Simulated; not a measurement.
# MgO (Periclase) (100): surface energy and levels

This session takes MgO (Periclase) and sets out to cut the (100) surface, relax it and get its surface energy and levels.

The COD entry's cell or inner coordinates are ideal or old and differ from later refinements, so a difference from it is no clean test against experiment.

Computed with an electronic-structure code (DFT r2SCAN, scalar-relativistic, plane waves, PAW, unless a step's input says otherwise).

1 further run of the same task is left out (set aside as unsound or not needed).

## (1) The structure to begin with

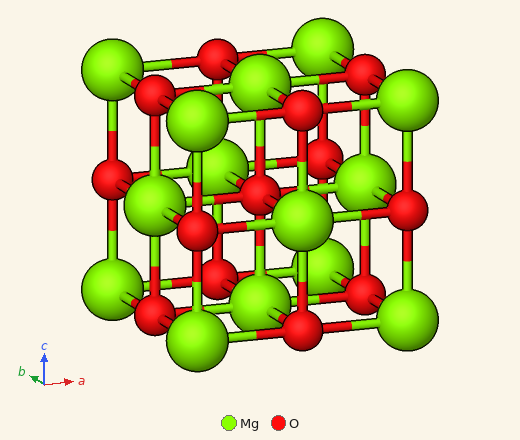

Start, viewed slightly off an axis; magnesium green, oxygen red. Atoms on the faces are drawn again on the opposite ones. The cell drawn here is the conventional one.

Coordinates:

```
CELL_PARAMETERS angstrom
0.00000 2.10217 2.10217
2.10217 0.00000 2.10217
2.10217 2.10217 0.00000
ATOMIC_POSITIONS crystal
Mg 0.00000 0.00000 0.00000
O 0.50000 0.50000 0.50000
```

It is the result of an earlier relaxation at this level (volume 9.29 Å³/atom; gap on the mesh: 5.68 eV).

## (2) Band edges and mean potential of the bulk

The input, input.yaml:

```yaml
crystal:
  lattice:
    - [0.0, 2.1021683833, 2.1021683833]
    - [2.1021683833, 0.0, 2.1021683833]
    - [2.1021683833, 2.1021683833, 0.0]
  atoms:
    - { symbol: Mg, position: [0.0, 0.0, 0.0] }
    - { symbol: O, position: [0.5, 0.5, 0.5] }
basis:
  ecutwfc: 500
kpoints:
  mp_grid: { grid: [10, 10, 10] }
  band_path: { path: [VBM, CBM], npoints: 2 }
hamiltonian:
  xc: r2scan
scf:
  occupations: { method: gaussian, width: 0.02 }
output:
  forces: true
  stress: true
  eigenvalues: true
```

On the command line:

```console
> dft run input.yaml --threads 1 --pin off --max-ram 2560MiB --backend cpu --events-out ev --progress --plain --runs-dir out
```

Log, cut to the lines that bear on the results:

```text
Warning: RAYON_NUM_THREADS=1 ignored (pool sized by the plan → 1); use --threads N
[...]
Pseudopotentials: kind: paw
Pseudopotential: Mg, paw, valence charge 10, recommended cutoff 500 eV (meta_gga), Mg.paw
Pseudopotential: O, paw, valence charge 6, recommended cutoff 500 eV (meta_gga), O.paw
Functional definition: r2SCAN
[...]
Crystal: 2 atoms, lattice volume = 18.579 Å³
Basis set: ecut = 500 eV, 459 PW (Γ), exchange–correlation on 96×96×96 points (64 copies of the dense FFT grid, shifted against one another)
Bands: 12, of which v1, the nominal top of the filled ones, is band 8 counted from 1 (7 counted from 0)
Symmetry: 48 space group operations
Space group: Fm-3m (ITA 225), of the structure as read, at distance tolerance 2.6e-5 Å
k-points: 47 of 1000
[...]
SCF iter   1: F=—  HF=-2498.250310 eV  |F-HF|=—  |Δ(HF+E_count)|=         —  Δρ=9.88e-3  dr2=1.06e-2  dr2_τ=7.17e-2  ethr=1.77e-3  ⟨swp⟩=5.9  Hψ=3377  notcnv=0
[...]
SCF iter   6: F=-2498.335011 eV  HF=-2498.335011 eV  |F-HF|=1.44e-10  |Δ(HF+E_count)|=   1.10e-7  Δρ=9.80e-6  dr2=3.67e-9  dr2_τ=1.28e-9  ethr=4.09e-10  ⟨swp⟩=2.1  Hψ=1879  notcnv=0
[...]
NSCF: frozen V_eff on 16 k-points
NSCF: frozen V_eff on 14 k-points
NSCF: frozen V_eff on 2 k-points
NSCF: frozen V_eff on 2 k-points
NSCF: frozen V_eff on 2 k-points
NSCF: frozen V_eff on 2 k-points
NSCF: frozen V_eff on 2 k-points
NSCF: frozen V_eff on 3 k-points
SCF converged after 6 iterations
Free energy (F): -2498.335011 eV
[...]
E sigma→0 (E₀):  -2498.335011 eV
Fermi energy:    10.628477 eV
[...]
--- Forces (eV/Å), atoms counted from 1 ---
  atom   1  Mg    -0.00000000     0.00000000     0.00000000
  atom   2  O      0.00000000    -0.00000000    -0.00000000
[...]
--- Stress (GPa, compression-positive) ---
        0.012876       0.000000       0.000000
       -0.000000       0.012876       0.000000
       -0.000000      -0.000000       0.012876
  P = ⅓ Tr σ = 0.0129 GPa (0.129 kbar)
--- Band table (eV; the first three rows and the last of 47) ---
  k-point 0: bands = ["-67.1170", "-32.1958", "-32.1958", "-32.1958", "-10.4452", "7.7860", "7.7860", "7.7860", "13.4709", "24.6428", "24.6428", "24.6428"]
[...]
```

Wall time 5.2 s (1 thread of Arm Neoverse N1, shared host); peak memory 0.31 GiB.

It gives the reference energy and the valence top over the mean potential, needed to line up the bands later. Its energy with the smearing taken to zero: -1249.1675 eV/atom.

## (3) The (100) slab

Miller indices refer to the conventional cell of the relaxed bulk, Fm-3m (No. 225): a = 4.204 Å, b = 4.204 Å, c = 4.204 Å, α = 90.00°, β = 90.00°, γ = 90.00°.

Cut from the relaxed bulk: a (100) slab, 12.6 Å thick as cut, with 15 Å of vacuum; its outer planes are MgO (top) and MgO (bottom).

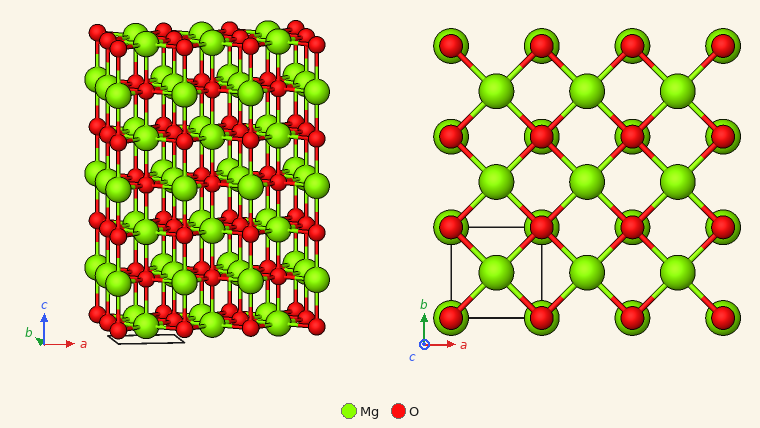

The slab as cut, seen from the side (left, normal up) and from above (right); magnesium green, oxygen red. 3×3 surface cells are drawn (two deep in side views), with atoms on the cell's edges repeated; the outline under the slab is one cell, and the vacuum is left out.

## (4) Single point on the unrelaxed (100) slab

A dipole layer in the vacuum cancels the field that periodic copies would set up if the slab's two faces differ.

The input, input.yaml:

```yaml
crystal:
  lattice:
    - [2.972915038, 0.0, 0.0]
    - [0.0, 2.972915038, 0.0]
    - [0.0, 0.0, 27.6130102997]
  atoms:
    - { symbol: Mg, position: [0.5, 0.5, 0.2716110963] }
    - { symbol: O, position: [0.0, 0.0, 0.2716110963] }
    - { symbol: Mg, position: [0.0, 0.0, 0.3477407309] }
    - { symbol: O, position: [0.5, 0.5, 0.3477407309] }
    - { symbol: Mg, position: [0.5, 0.5, 0.4238703654] }
    - { symbol: O, position: [0.0, 0.0, 0.4238703654] }
    - { symbol: Mg, position: [0.0, 0.0, 0.5] }
    - { symbol: O, position: [0.5, 0.5, 0.5] }
    - { symbol: Mg, position: [0.5, 0.5, 0.5761296346] }
    - { symbol: O, position: [0.0, 0.0, 0.5761296346] }
    - { symbol: Mg, position: [0.0, 0.0, 0.6522592691] }
    - { symbol: O, position: [0.5, 0.5, 0.6522592691] }
    - { symbol: Mg, position: [0.5, 0.5, 0.7283889037] }
    - { symbol: O, position: [0.0, 0.0, 0.7283889037] }
basis:
  ecutwfc: 500
kpoints:
  mp_grid: { grid: [9, 9, 1] }
hamiltonian:
  xc: r2scan
scf:
  occupations: { method: gaussian, width: 0.05 }
output:
  forces: true
  stress: true
  eigenvalues: true
efield:
  axis: 3
  dipole_correction: true
```

On the command line:

```console
> dft run input.yaml --threads 1 --pin off --max-ram 2560MiB --backend cpu --events-out ev --progress --plain --runs-dir out
```

Log:

```text
Warning: RAYON_NUM_THREADS=1 ignored (pool sized by the plan → 1); use --threads N
Engine: dft, aarch64-unknown-linux-gnu
Pseudopotentials: kind: paw
Pseudopotential: Mg, paw, valence charge 10, recommended cutoff 500 eV (meta_gga), Mg.paw
Pseudopotential: O, paw, valence charge 6, recommended cutoff 500 eV (meta_gga), O.paw
Functional definition: r2SCAN
  parameter k0 = 0.174
  parameter k1 = 0.065
  parameter a1 = 4.9479
  exchange = r2scan_x(k0 = k0, k1 = k1, a1 = a1)
  correlation = r2scan_c
Crystal: 14 atoms, lattice volume = 244.050 Å³
Basis set: ecut = 500 eV, 6237 PW (Γ), exchange–correlation on 96×96×864 points (64 copies of the dense FFT grid, shifted against one another)
Bands: 70, of which v1, the nominal top of the filled ones, is band 56 counted from 1 (55 counted from 0)
Symmetry: 8 space group operations
k-points: 15 of 81
Non-local potential: Mg, projectors of the file, l = 0: 3, l = 1: 2, l = 2: 1
Non-local potential: O, projectors of the file, l = 0: 2, l = 1: 2, l = 2: 1
PAW form: soft (Blöchl's): semilocal exchange-correlation on the pseudo side does not see the compensation charge
PAW frozen core: Mg, regenerated for the run's functional (the file was generated under x = pbe(κ = 0.804, μ = 0.2195149727645171), c = pbe(β = 0.06672455060314922))
PAW frozen core: O, regenerated for the run's functional (the file was generated under x = pbe(κ = 0.804, μ = 0.2195149727645171), c = pbe(β = 0.06672455060314922))
PAW one-centre angular grid: Mg, 302 points (default); XC on 224 Gauss nodes
PAW one-centre angular grid: O, 302 points (default); XC on 160 Gauss nodes
Initial density: superposition of atomic densities (neutral atoms: chi_scale 0, normalization atom), corrected by the library's trained network
Initial wavefunctions: pseudopotential atomic-orbital guess
Functional: x = r2scan, c = r2scan; τ floored in thin density (d = 2e-4 eV/Å³)
SCF iter   1: F=—  HF=-17486.566195 eV  |F-HF|=—  |Δ(HF+E_count)|=         —  Δρ=7.47e-3  dr2=1.09e-1  dr2_τ=4.81e-1  ethr=1.77e-3  p=0.000 e·Å  D=9.13e-14 V/Å  ΔV_dip=-0.00 eV  dr2_dipole=1.59e-8  V_vac-E_F(+/−)=3.66/3.66 eV  ⟨swp⟩=9.1  Hψ=4817  notcnv=0  defer=33
efield: sawtooth ramp at fractional position 0.9500 (placed from the atoms, in the widest stretch of the axis that holds none; the zero of the levels goes with the place), width 0.1000; the density the first Hamiltonian is built on has a dipole p = 0.000 e·Å; the dipole correction subtracts the counter field D = 9.13e-14 V/Å, which shifts the + side's vacuum level by -0.00 eV against the − side's; the planar-averaged density in the ramp window peaks in size at 6.2e-5 e/Å³
preconditioner: auto → Resta (q_TF=auto, 2.396 Å⁻¹)  ε∞=2.3  [insulator: Δε(μ)=4.341 eV  Ē_g=15.458 eV  σ=0.050 eV  W_gap=1.00  n_scr=56 (ndim 8)  ℏωp=17.8 eV  f_vac=0.442  D(μ)=0.00/eV (n_scr^D=0)  ε∞_Penn≈2.3  vacuum switching on, ρ_ref=1.7e-2 e/Å³]
SCF iter   2: F=—  HF=-17487.119526 eV  |F-HF|=—  |Δ(HF+E_count)|=   5.53e-1  Δρ=3.89e-3  dr2=2.46e-2  dr2_τ=1.49e-3  ethr=9.75e-5  p=-0.000 e·Å  D=-3.33e-5 V/Å  ΔV_dip=0.00 eV  dr2_dipole=6.92e-9  V_vac-E_F(+/−)=3.33/3.33 eV  ⟨swp⟩=3.1  Hψ=2207  notcnv=0  defer=117
SCF iter   3: F=—  HF=-17487.118665 eV  |F-HF|=—  |Δ(HF+E_count)|=   8.62e-4  Δρ=1.24e-3  dr2=1.58e-3  dr2_τ=2.44e-4  ethr=2.19e-5  p=0.000 e·Å  D=1.66e-5 V/Å  ΔV_dip=-0.00 eV  dr2_dipole=1.48e-9  V_vac-E_F(+/−)=3.10/3.10 eV  ⟨swp⟩=3.9  Hψ=1913  notcnv=0  defer=117
SCF iter   4: F=—  HF=-17487.118920 eV  |F-HF|=—  |Δ(HF+E_count)|=   2.55e-4  Δρ=6.57e-4  dr2=9.32e-4  dr2_τ=1.29e-4  ethr=1.41e-6  p=-0.000 e·Å  D=-2.79e-6 V/Å  ΔV_dip=0.00 eV  dr2_dipole=5.50e-11  V_vac-E_F(+/−)=3.09/3.09 eV  ⟨swp⟩=2.8  Hψ=1550  notcnv=0  defer=117
SCF iter   5: F=—  HF=-17487.118682 eV  |F-HF|=—  |Δ(HF+E_count)|=   2.38e-4  Δρ=8.74e-5  dr2=1.47e-5  dr2_τ=1.31e-6  ethr=8.32e-7  p=0.000 e·Å  D=5.20e-7 V/Å  ΔV_dip=-0.00 eV  dr2_dipole=3.26e-14  V_vac-E_F(+/−)=3.07/3.07 eV  ⟨swp⟩=2.0  Hψ=1414  notcnv=0  defer=117
SCF iter   6: F=—  HF=-17487.118849 eV  |F-HF|=—  |Δ(HF+E_count)|=   1.67e-4  Δρ=3.97e-5  dr2=3.18e-6  dr2_τ=3.51e-7  ethr=1.31e-8  p=0.000 e·Å  D=1.89e-6 V/Å  ΔV_dip=-0.00 eV  dr2_dipole=1.58e-11  V_vac-E_F(+/−)=3.06/3.06 eV  ⟨swp⟩=3.5  Hψ=2248  notcnv=0  defer=117
SCF iter   7: F=—  HF=-17487.118848 eV  |F-HF|=—  |Δ(HF+E_count)|=   2.66e-7  Δρ=1.27e-5  dr2=3.33e-7  dr2_τ=2.57e-8  ethr=2.84e-9  p=0.000 e·Å  D=4.89e-7 V/Å  ΔV_dip=-0.00 eV  dr2_dipole=1.79e-12  V_vac-E_F(+/−)=3.06/3.06 eV  ⟨swp⟩=2.0  Hψ=1345  notcnv=0  defer=117
SCF iter   8: F=-17487.118849 eV  HF=-17487.118849 eV  |F-HF|=2.47e-8  |Δ(HF+E_count)|=   2.06e-7  Δρ=4.65e-6  dr2=5.52e-8  dr2_τ=3.57e-9  ethr=8.93e-11  p=0.000 e·Å  D=1.40e-8 V/Å  ΔV_dip=-0.00 eV  dr2_dipole=6.38e-15  V_vac-E_F(+/−)=3.06/3.06 eV  ⟨swp⟩=20.7  Hψ=5836  notcnv=0
SCF 1 converged in 8 iterations: F = -17487.118849 eV  dr2 = 5.52e-8
SCF converged after 8 iterations
Free energy (F): -17487.118849 eV
Harris-Foulkes:  -17487.118849 eV  (|F-HF|=2.47e-8)
Internal energy: -17487.118849 eV  (E = F + TS)
E sigma→0 (E₀):  -17487.118849 eV
Fermi energy:    3.783744 eV
Dipole field:    D = -0.000000 V/Å  (p = -0.000000 e·Å, saw-weighted, corrected)
Work function:   Φ+ = 3.0645 eV   Φ− = 3.0645 eV
Levels:          The Fermi level and band energies are counted from a zero that moves with the ramp; work functions are not
--- Per-component energies (eV) ---
  E_band       = -2849.037622
  E_kinetic    = 1791.376540
  E_local      = -142464.686736  (includes V_loc(G=0)·N_el)
  E_nonlocal   = 997.726163
  E_hartree    = 69178.326671
  E_xc         = -720.569187
  E_vxc        = -1040.681191  (∫ρ·V_xc dr)
  E_paw        = -3191.980709  (= ΣΔE_a)
  E_vpaw       = -557.307873  (= ΣTr[D̂ρ^β])
  E_aug_tail   = 0.007380  (compensation charges beyond the density's cutoff)
  E_vtau       = 67.884931  (kinetic-family band-sum trace: ∫τ·v_τ [+ j·A + Jᵃ·Aᵃ] dr)
  E_efield     = 0.000000  (sawtooth field / dipole correction)
  E_vefield    = 0.000000  (∫n·V_field dr)
  E_ewald      = 56923.088073
  E_core_change = -0.407043  (= ΣΔE_core)
  E_smearing   = -0.000000  (= −TS)
  E_closure    = 0.000000  (closes the sum)
  Σ components = -17487.118849   (vs F -17487.118849, Δ=0.00e0)
--- Forces (eV/Å), atoms counted from 1 ---
  atom   1  Mg     0.00000000     0.00000000     0.43493120
  atom   2  O     -0.00000000     0.00000000    -0.43876100
  atom   3  Mg     0.00000000     0.00000000     0.00346150
  atom   4  O     -0.00000000     0.00000000    -0.00172618
  atom   5  Mg    -0.00000000     0.00000000    -0.00113121
  atom   6  O      0.00000000     0.00000000     0.00205158
  atom   7  Mg    -0.00000000     0.00000000    -0.00000045
  atom   8  O      0.00000000    -0.00000000     0.00000087
  atom   9  Mg     0.00000000     0.00000000     0.00113095
  atom  10  O     -0.00000000     0.00000000    -0.00205061
  atom  11  Mg    -0.00000000     0.00000000    -0.00346059
  atom  12  O      0.00000000     0.00000000     0.00172444
  atom  13  Mg    -0.00000000     0.00000000    -0.43492901
  atom  14  O      0.00000000     0.00000000     0.43876119
  max |Σ_I F_I| component: 2.66e-6 eV/Å
--- Stress (GPa, compression-positive) ---
       -2.545363       0.000000       0.000000
        0.000000      -2.545363       0.000000
        0.000000       0.000000       0.018665
  P = ⅓ Tr σ = -1.6907 GPa (-16.907 kbar)
--- Band table (eV; the first three rows and the last of 15) ---
  k-point 0: bands = ["-73.6443", "-73.6443", "-73.0665", "-73.0630", "-73.0587", "-73.0279", "-73.0279", "-38.8328", "-38.8328", "-38.6959", "-38.6959", "-38.6959", "-38.6959", "-38.2120", "-38.1927", "-38.1718", "-38.1718", "-38.1666", "-38.1627", "-38.1627", "-38.1518", "-38.1518", "-38.1403", "-38.1370", "-38.1263", "-38.1263", "-38.1261", "-38.1261", "-16.3253", "-16.1274", "-15.8375", "-15.5081", "-15.2045", "-14.9888", "-14.8969", "-2.1368", "-1.7801", "-1.2189", "-0.5229", "0.2142", "0.5172", "0.5172", "0.6729", "0.6729", "0.9070", "0.9070", "0.9314", "1.1853", "1.1853", "1.4600", "1.4600", "1.5544", "1.6770", "1.6770", "1.7999", "1.7999", "5.7671", "5.8049", "7.1340", "7.8724", "7.9972", "9.1109", "9.1911", "10.6229", "10.6484", "12.0297", "12.0809", "12.1600", "12.4528", "12.9166"]
  k-point 1: bands = ["-73.6440", "-73.6440", "-73.0659", "-73.0627", "-73.0586", "-73.0276", "-73.0276", "-38.8324", "-38.8324", "-38.7012", "-38.7012", "-38.6952", "-38.6952", "-38.2107", "-38.1953", "-38.1761", "-38.1746", "-38.1704", "-38.1618", "-38.1590", "-38.1590", "-38.1516", "-38.1382", "-38.1379", "-38.1311", "-38.1304", "-38.1257", "-38.1256", "-16.2375", "-16.0457", "-15.7659", "-15.4499", "-15.1611", "-14.9586", "-14.8778", "-2.0420", "-1.7517", "-1.2794", "-0.6896", "-0.0963", "0.1837", "0.4525", "0.4572", "0.5564", "0.7053", "0.8480", "0.9285", "0.9465", "1.1927", "1.2669", "1.2797", "1.4519", "1.5543", "1.6541", "1.7112", "1.7654", "6.0231", "6.0483", "7.3785", "8.1431", "8.3963", "9.3574", "9.4341", "10.7982", "10.8362", "12.1832", "12.3241", "12.3787", "12.8096", "13.2743"]
  k-point 2: bands = ["-73.6432", "-73.6432", "-73.0644", "-73.0618", "-73.0584", "-73.0269", "-73.0269", "-38.8313", "-38.8313", "-38.7147", "-38.7147", "-38.6935", "-38.6935", "-38.2094", "-38.2044", "-38.1894", "-38.1846", "-38.1690", "-38.1666", "-38.1609", "-38.1596", "-38.1512", "-38.1434", "-38.1418", "-38.1367", "-38.1361", "-38.1244", "-38.1243", "-15.9938", "-15.8214", "-15.5734", "-15.2996", "-15.0563", "-14.8898", "-14.8415", "-1.8565", "-1.8258", "-1.5686", "-1.2023", "-0.7863", "-0.5999", "-0.1808", "-0.1609", "0.2177", "0.4117", "0.6693", "0.7975", "0.8830", "0.9881", "1.2110", "1.2695", "1.4256", "1.4904", "1.4919", "1.5867", "1.6649", "6.6424", "6.6606", "8.0348", "8.8498", "9.3636", "9.9891", "9.9899", "11.0057", "11.3061", "12.2033", "12.5335", "12.9113", "13.3108", "13.8603"]
  k-point 14: bands = ["-73.6391", "-73.6391", "-73.0575", "-73.0575", "-73.0568", "-73.0228", "-73.0228", "-38.8254", "-38.8254", "-38.7301", "-38.7301", "-38.7298", "-38.7298", "-38.2128", "-38.2127", "-38.2015", "-38.1995", "-38.1878", "-38.1833", "-38.1783", "-38.1744", "-38.1744", "-38.1596", "-38.1590", "-38.1590", "-38.1590", "-38.1401", "-38.1401", "-14.9131", "-14.8780", "-14.8669", "-14.8463", "-14.8457", "-14.5544", "-14.5543", "-2.1105", "-2.1097", "-1.8890", "-1.8580", "-1.5522", "-1.4651", "-1.1348", "-0.9697", "-0.6716", "-0.4346", "-0.1994", "0.0485", "0.2056", "0.2555", "0.2791", "0.3806", "0.4090", "0.4142", "0.4255", "1.0471", "1.0512", "10.7532", "10.7550", "12.1588", "12.3093", "12.5801", "12.6117", "12.8498", "13.1210", "13.1984", "13.2765", "13.6395", "13.7440", "13.8507", "13.9084"]
```

Wall time 2 min (1 thread of Arm Neoverse N1, shared host); peak memory 0.95 GiB.

From the log: gap on the mesh 3.97 eV; ionisation potential 5.05 eV; electron affinity 1.08 eV.

(Part 1 of 2 ends here.)
